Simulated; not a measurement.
SiO$_{2}$: single-point calculation

SiO$_{2}$ (Ama2, 12 atoms in the cell), computed with DFT r2SCAN, scalar-relativistic, plane waves, PAW, no spin polarisation.

The structure derives from a Materials Project entry.

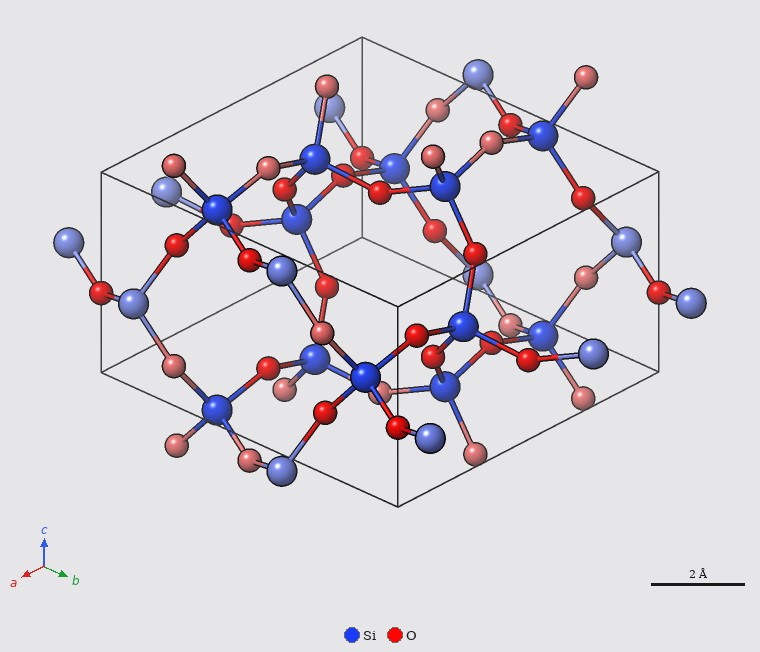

Figure 1. The structure (ball-and-stick view of the cell 2 times as large as that of the calculation, set on its symmetry axes, seen at an oblique angle; neighbours outside the cell are drawn fainter). An atom can appear more than once, as a periodic image. Near neighbours in the periodic cell (some may lie outside the picture): Si has 4 O at 1.61 Å; O has 2 Si at 1.61 Å.

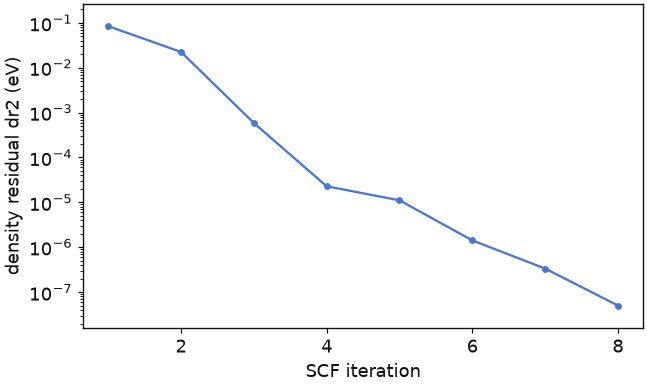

Figure 2. Convergence of the self-consistent field: density residual dr2 against the SCF iteration. The residual falls at every step.

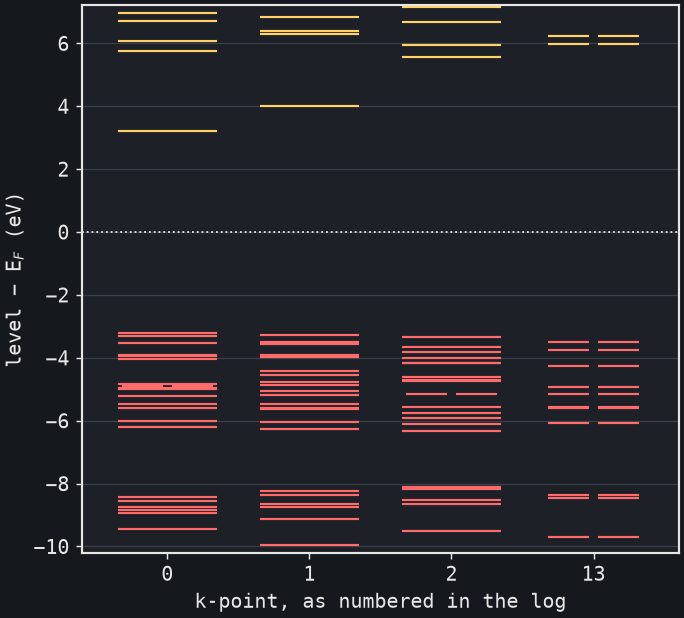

Figure 3. Kohn–Sham levels near the Fermi level (dotted) at the few k-points that the log prints; levels within 0.02 eV of each other stand side by side. Among these points the highest filled and lowest empty levels are 6.42 eV apart, which is the gap on the mesh.

The input and output of the run follow.

Input:
```yaml
crystal:
  lattice:
    - [8.27706003, 0.0, 0.0]
    - [0.0, 4.40433797, 2.4810154021]
    - [0.0, -4.40433797, 2.4810154021]
  atoms:
    - { symbol: Si, position: [0.93732906, 0.66867348, 0.34023657] }
    - { symbol: Si, position: [0.43732906, 0.34023657, 0.66867348] }
    - { symbol: Si, position: [0.56267094, 0.66867348, 0.34023657] }
    - { symbol: Si, position: [0.06267094, 0.34023657, 0.66867348] }
    - { symbol: O, position: [0.0, 0.60341678, 0.60341678] }
    - { symbol: O, position: [0.54331973, 0.03192788, 0.46532553] }
    - { symbol: O, position: [0.25, 0.26123199, 0.57361252] }
    - { symbol: O, position: [0.45668027, 0.46532553, 0.03192788] }
    - { symbol: O, position: [0.75, 0.57361252, 0.26123199] }
    - { symbol: O, position: [0.04331973, 0.46532553, 0.03192788] }
    - { symbol: O, position: [0.5, 0.60341678, 0.60341678] }
    - { symbol: O, position: [0.95668027, 0.03192788, 0.46532553] }
basis:
  ecutwfc: 500
kpoints:
  mp_grid: { grid: [2, 4, 4] }
hamiltonian:
  xc: r2scan
scf:
  occupations: { method: gaussian, width: 0.1 }
output:
  forces: true
  stress: true
  eigenvalues: true
```

Command:
```bash
dft run input.yaml --threads 2 --pin off --max-ram 5120MiB --backend cpu --events-out ev --progress --plain --runs-dir out
```

Log:
```
Engine: dft, x86_64-unknown-linux-gnu
Pseudopotentials: kind: paw
Pseudopotential: Si, paw, valence charge 4, recommended cutoff 500 eV (meta_gga), Si.paw
Pseudopotential: O, paw, valence charge 6, recommended cutoff 500 eV (meta_gga), O.paw
Functional definition: r2SCAN
  parameter k0 = 0.174
  parameter k1 = 0.065
  parameter a1 = 4.9479
  exchange = r2scan_x(k0 = k0, k1 = k1, a1 = a1)
  correlation = r2scan_c
Crystal: 12 atoms, lattice volume = 180.891 Å³
Basis set: ecut = 500 eV, 4591 PW (Γ), exchange–correlation on 256×160×160 points (64 copies of the dense FFT grid, shifted against one another)
Bands: 44, of which v1, the nominal top of the filled ones, is band 32 counted from 1 (31 counted from 0)
Symmetry: 4 space group operations
Space group: Ama2 (ITA 40), of the structure as read, at distance tolerance 5.7e-5 Å
k-points: 14 of 32 (time reversal used)
Non-local potential: Si, projectors of the file, l = 0: 2, l = 1: 2, l = 2: 2
Non-local potential: O, projectors of the file, l = 0: 2, l = 1: 2, l = 2: 1
PAW form: soft (Blöchl's): semilocal exchange-correlation on the pseudo side does not see the compensation charge
PAW frozen core: Si, regenerated for the run's functional (the file was generated under x = pbe(κ = 0.804, μ = 0.2195149727645171), c = pbe(β = 0.06672455060314922))
PAW frozen core: O, regenerated for the run's functional (the file was generated under x = pbe(κ = 0.804, μ = 0.2195149727645171), c = pbe(β = 0.06672455060314922))
PAW one-centre angular grid: Si, 302 points (default); XC on 160 Gauss nodes
PAW one-centre angular grid: O, 302 points (default); XC on 160 Gauss nodes
Initial density: superposition of atomic densities (neutral atoms: chi_scale 0, normalization atom), corrected by the library's trained network
Initial wavefunctions: pseudopotential atomic-orbital guess
Functional: x = r2scan, c = r2scan; τ floored in thin density (d = 2e-4 eV/Å³)
SCF iter   1: F=—  HF=-7119.964854 eV  |F-HF|=—  |Δ(HF+E_count)|=         —  Δρ=6.86e-3  dr2=8.41e-2  dr2_τ=1.06e0  ethr=1.77e-3  ⟨swp⟩=7.3  Hψ=3322  notcnv=0  defer=9
preconditioner: auto → Resta (q_TF=auto, 2.294 Å⁻¹)  ε∞=2.5  [insulator: Δε(μ)=6.465 eV  Ē_g=17.886 eV  σ=0.100 eV  W_gap=1.00  n_scr=36 (ndim 8)  ℏωp=22.1 eV  f_vac=0.257  D(μ)=0.00/eV (n_scr^D=0)  ε∞_Penn≈2.5]
SCF iter   2: F=—  HF=-7120.300032 eV  |F-HF|=—  |Δ(HF+E_count)|=   3.35e-1  Δρ=4.37e-3  dr2=2.24e-2  dr2_τ=1.91e-3  ethr=1.31e-4  ⟨swp⟩=2.3  Hψ=1277  notcnv=0  defer=74
SCF iter   3: F=—  HF=-7120.297559 eV  |F-HF|=—  |Δ(HF+E_count)|=   2.47e-3  Δρ=6.09e-4  dr2=5.85e-4  dr2_τ=1.93e-4  ethr=3.50e-5  ⟨swp⟩=3.0  Hψ=1020  notcnv=0  defer=32
automatic band count: iteration 3 solves 41 bands in place of 44: the levels show a gap, and the empty bands left out lie too high to hold charge; the band table lists the bands solved (type scf.n_extra_bands for more)
SCF iter   4: F=—  HF=-7120.297602 eV  |F-HF|=—  |Δ(HF+E_count)|=   4.38e-5  Δρ=1.65e-4  dr2=2.28e-5  dr2_τ=3.25e-6  ethr=9.13e-7  ⟨swp⟩=2.1  Hψ=968  notcnv=0  defer=32
SCF iter   5: F=—  HF=-7120.297797 eV  |F-HF|=—  |Δ(HF+E_count)|=   1.95e-4  Δρ=8.92e-5  dr2=1.11e-5  dr2_τ=1.20e-6  ethr=3.56e-8  ⟨swp⟩=2.0  Hψ=989  notcnv=0  defer=32
SCF iter   6: F=—  HF=-7120.297796 eV  |F-HF|=—  |Δ(HF+E_count)|=   1.07e-6  Δρ=2.82e-5  dr2=1.42e-6  dr2_τ=4.01e-8  ethr=1.74e-8  ⟨swp⟩=2.0  Hψ=840  notcnv=0  defer=32
SCF iter   7: F=—  HF=-7120.297796 eV  |F-HF|=—  |Δ(HF+E_count)|=   2.09e-7  Δρ=1.41e-5  dr2=3.35e-7  dr2_τ=1.45e-8  ethr=2.21e-9  ⟨swp⟩=2.0  Hψ=990  notcnv=0  defer=32
SCF iter   8: F=-7120.297796 eV  HF=-7120.297796 eV  |F-HF|=2.27e-8  |Δ(HF+E_count)|=   3.43e-8  Δρ=5.41e-6  dr2=5.03e-8  dr2_τ=7.52e-10  ethr=1.56e-10  ⟨swp⟩=10.1  Hψ=2625  notcnv=0
SCF 1 converged in 8 iterations: F = -7120.297796 eV  dr2 = 5.03e-8
  greatest PAW one-centre occupation: 0.869 electrons in one spin orbital (limit 2), on the O atom at site 10 (counted from 0), in its partial waves of l = 0
SCF converged after 8 iterations
Free energy (F): -7120.297796 eV
Harris-Foulkes:  -7120.297796 eV  (|F-HF|=2.27e-8)
Internal energy: -7120.297796 eV  (E = F + TS)
E sigma→0 (E₀):  -7120.297796 eV
Fermi energy:    3.588105 eV
--- Per-component energies (eV) ---
  E_band       = -428.134060
  E_kinetic    = 1620.716966
  E_local      = -4755.924464  (includes V_loc(G=0)·N_el)
  E_nonlocal   = 472.103014
  E_hartree    = 1772.896012
  E_xc         = -800.083052
  E_vxc        = -1059.429573  (∫ρ·V_xc dr)
  E_paw        = -3367.745737  (= ΣΔE_a)
  E_vpaw       = -318.402862  (= ΣTr[D̂ρ^β])
  E_aug_tail   = 0.008419  (compensation charges beyond the density's cutoff)
  E_vtau       = 66.990675  (kinetic-family band-sum trace: ∫τ·v_τ [+ j·A + Jᵃ·Aᵃ] dr)
  E_ewald      = -2061.707695
  E_core_change = -0.561259  (= ΣΔE_core)
  E_smearing   = -0.000000  (= −TS)
  E_closure    = 0.000000  (closes the sum)
  Σ components = -7120.297796   (vs F -7120.297796, Δ=0.00e0)
--- Forces (eV/Å), atoms counted from 1 ---
  atom   1  Si    -0.00260788     0.00976568    -0.00288276
  atom   2  Si    -0.00260788    -0.00976568    -0.00288276
  atom   3  Si     0.00260788     0.00976568    -0.00288276
  atom   4  Si     0.00260788    -0.00976568    -0.00288276
  atom   5  O      0.00000000     0.00000000     0.00190452
  atom   6  O     -0.00001701     0.01339461     0.00285633
  atom   7  O      0.00000000    -0.01916570    -0.00184729
  atom   8  O      0.00001701    -0.01339461     0.00285633
  atom   9  O      0.00000000     0.01916570    -0.00184729
  atom  10  O     -0.00001701    -0.01339461     0.00285633
  atom  11  O      0.00000000     0.00000000     0.00190452
  atom  12  O      0.00001701     0.01339461     0.00285633
  max |Σ_I F_I| component: 8.74e-6 eV/Å
--- Stress (GPa, compression-positive) ---
        0.069373       0.000000       0.000000
        0.000000       0.028200      -0.000000
        0.000000      -0.000000       0.204515
  P = ⅓ Tr σ = 0.1007 GPa (1.007 kbar)
--- Band table (eV; the first three rows and the last of 14) ---
  k-point 0: bands = ["-19.9025", "-19.4643", "-18.4893", "-17.8704", "-17.8672", "-17.8306", "-17.8210", "-17.8207", "-9.0371", "-8.0095", "-5.8430", "-5.3614", "-5.2502", "-5.1565", "-4.9738", "-4.8405", "-2.6027", "-2.4184", "-2.0163", "-1.8751", "-1.6268", "-1.3910", "-1.3601", "-1.3177", "-1.3163", "-1.2576", "-0.4508", "-0.3661", "-0.3172", "0.0645", "0.2758", "0.3800", "6.7962", "9.3393", "9.6609", "10.2901", "10.5527", "11.6023", "11.6174", "11.8187", "12.0012"]
  k-point 1: bands = ["-19.7409", "-19.2904", "-18.6843", "-18.0822", "-17.8822", "-17.8768", "-17.8362", "-17.8338", "-8.6352", "-7.6230", "-6.3502", "-5.5491", "-5.1649", "-5.0628", "-4.7728", "-4.6544", "-2.6817", "-2.4609", "-2.0272", "-1.9942", "-1.8700", "-1.5864", "-1.4753", "-1.2879", "-1.1856", "-0.9669", "-0.8216", "-0.4016", "-0.3217", "0.0164", "0.0968", "0.3012", "7.6078", "9.8995", "9.9824", "10.4268", "10.9392", "11.0724", "11.4801", "11.4815", "12.0990"]
  k-point 2: bands = ["-19.4651", "-19.0012", "-18.9927", "-18.4568", "-17.8909", "-17.8766", "-17.8549", "-17.8441", "-8.0172", "-7.0723", "-6.9996", "-5.9207", "-5.0462", "-4.9369", "-4.5885", "-4.5335", "-2.7354", "-2.5329", "-2.3226", "-2.1769", "-1.9673", "-1.5777", "-1.5683", "-1.1385", "-1.1027", "-1.0123", "-0.5877", "-0.5621", "-0.4041", "-0.2332", "-0.0740", "0.2434", "9.1560", "9.5385", "10.2725", "10.7506", "10.8511", "11.0554", "11.3023", "11.7451", "12.0251"]
  k-point 13: bands = ["-19.3218", "-19.3218", "-18.6381", "-18.6381", "-17.8737", "-17.8737", "-17.8663", "-17.8663", "-7.7182", "-7.7182", "-6.1101", "-6.1101", "-4.8777", "-4.8777", "-4.7714", "-4.7714", "-2.4752", "-2.4752", "-2.0160", "-2.0160", "-1.9712", "-1.9712", "-1.5637", "-1.5637", "-1.3396", "-1.3396", "-0.6845", "-0.6845", "-0.1696", "-0.1696", "0.0964", "0.0964", "9.5830", "9.5830", "9.8187", "9.8187", "10.9431", "10.9431", "11.7541", "11.7541", "12.1554"]
```

Results in brief:

```json
{"quantity": "outcome", "value": "converged"}
{"quantity": "space group (tolerance 0.01 Å)", "value": "Ama2 (40)"}
{"quantity": "electrons treated", "value": "64"}
{"quantity": "free energy", "value": "−7120.2978 eV"}
{"quantity": "Fermi energy", "value": "3.588 eV"}
{"quantity": "gap on the k-point mesh", "value": "6.42 eV"}
{"quantity": "pressure", "value": "0.10 GPa"}
{"quantity": "largest force (length of the vector)", "value": "0.019 eV/Å"}
{"quantity": "hardware", "value": "2 threads of AMD EPYC (Zen 3), 32 GiB of memory available, shared host"}
{"quantity": "wall time", "value": "7.5 s (CPU time 15 s)"}
{"quantity": "peak memory", "value": "0.88 GiB"}
```
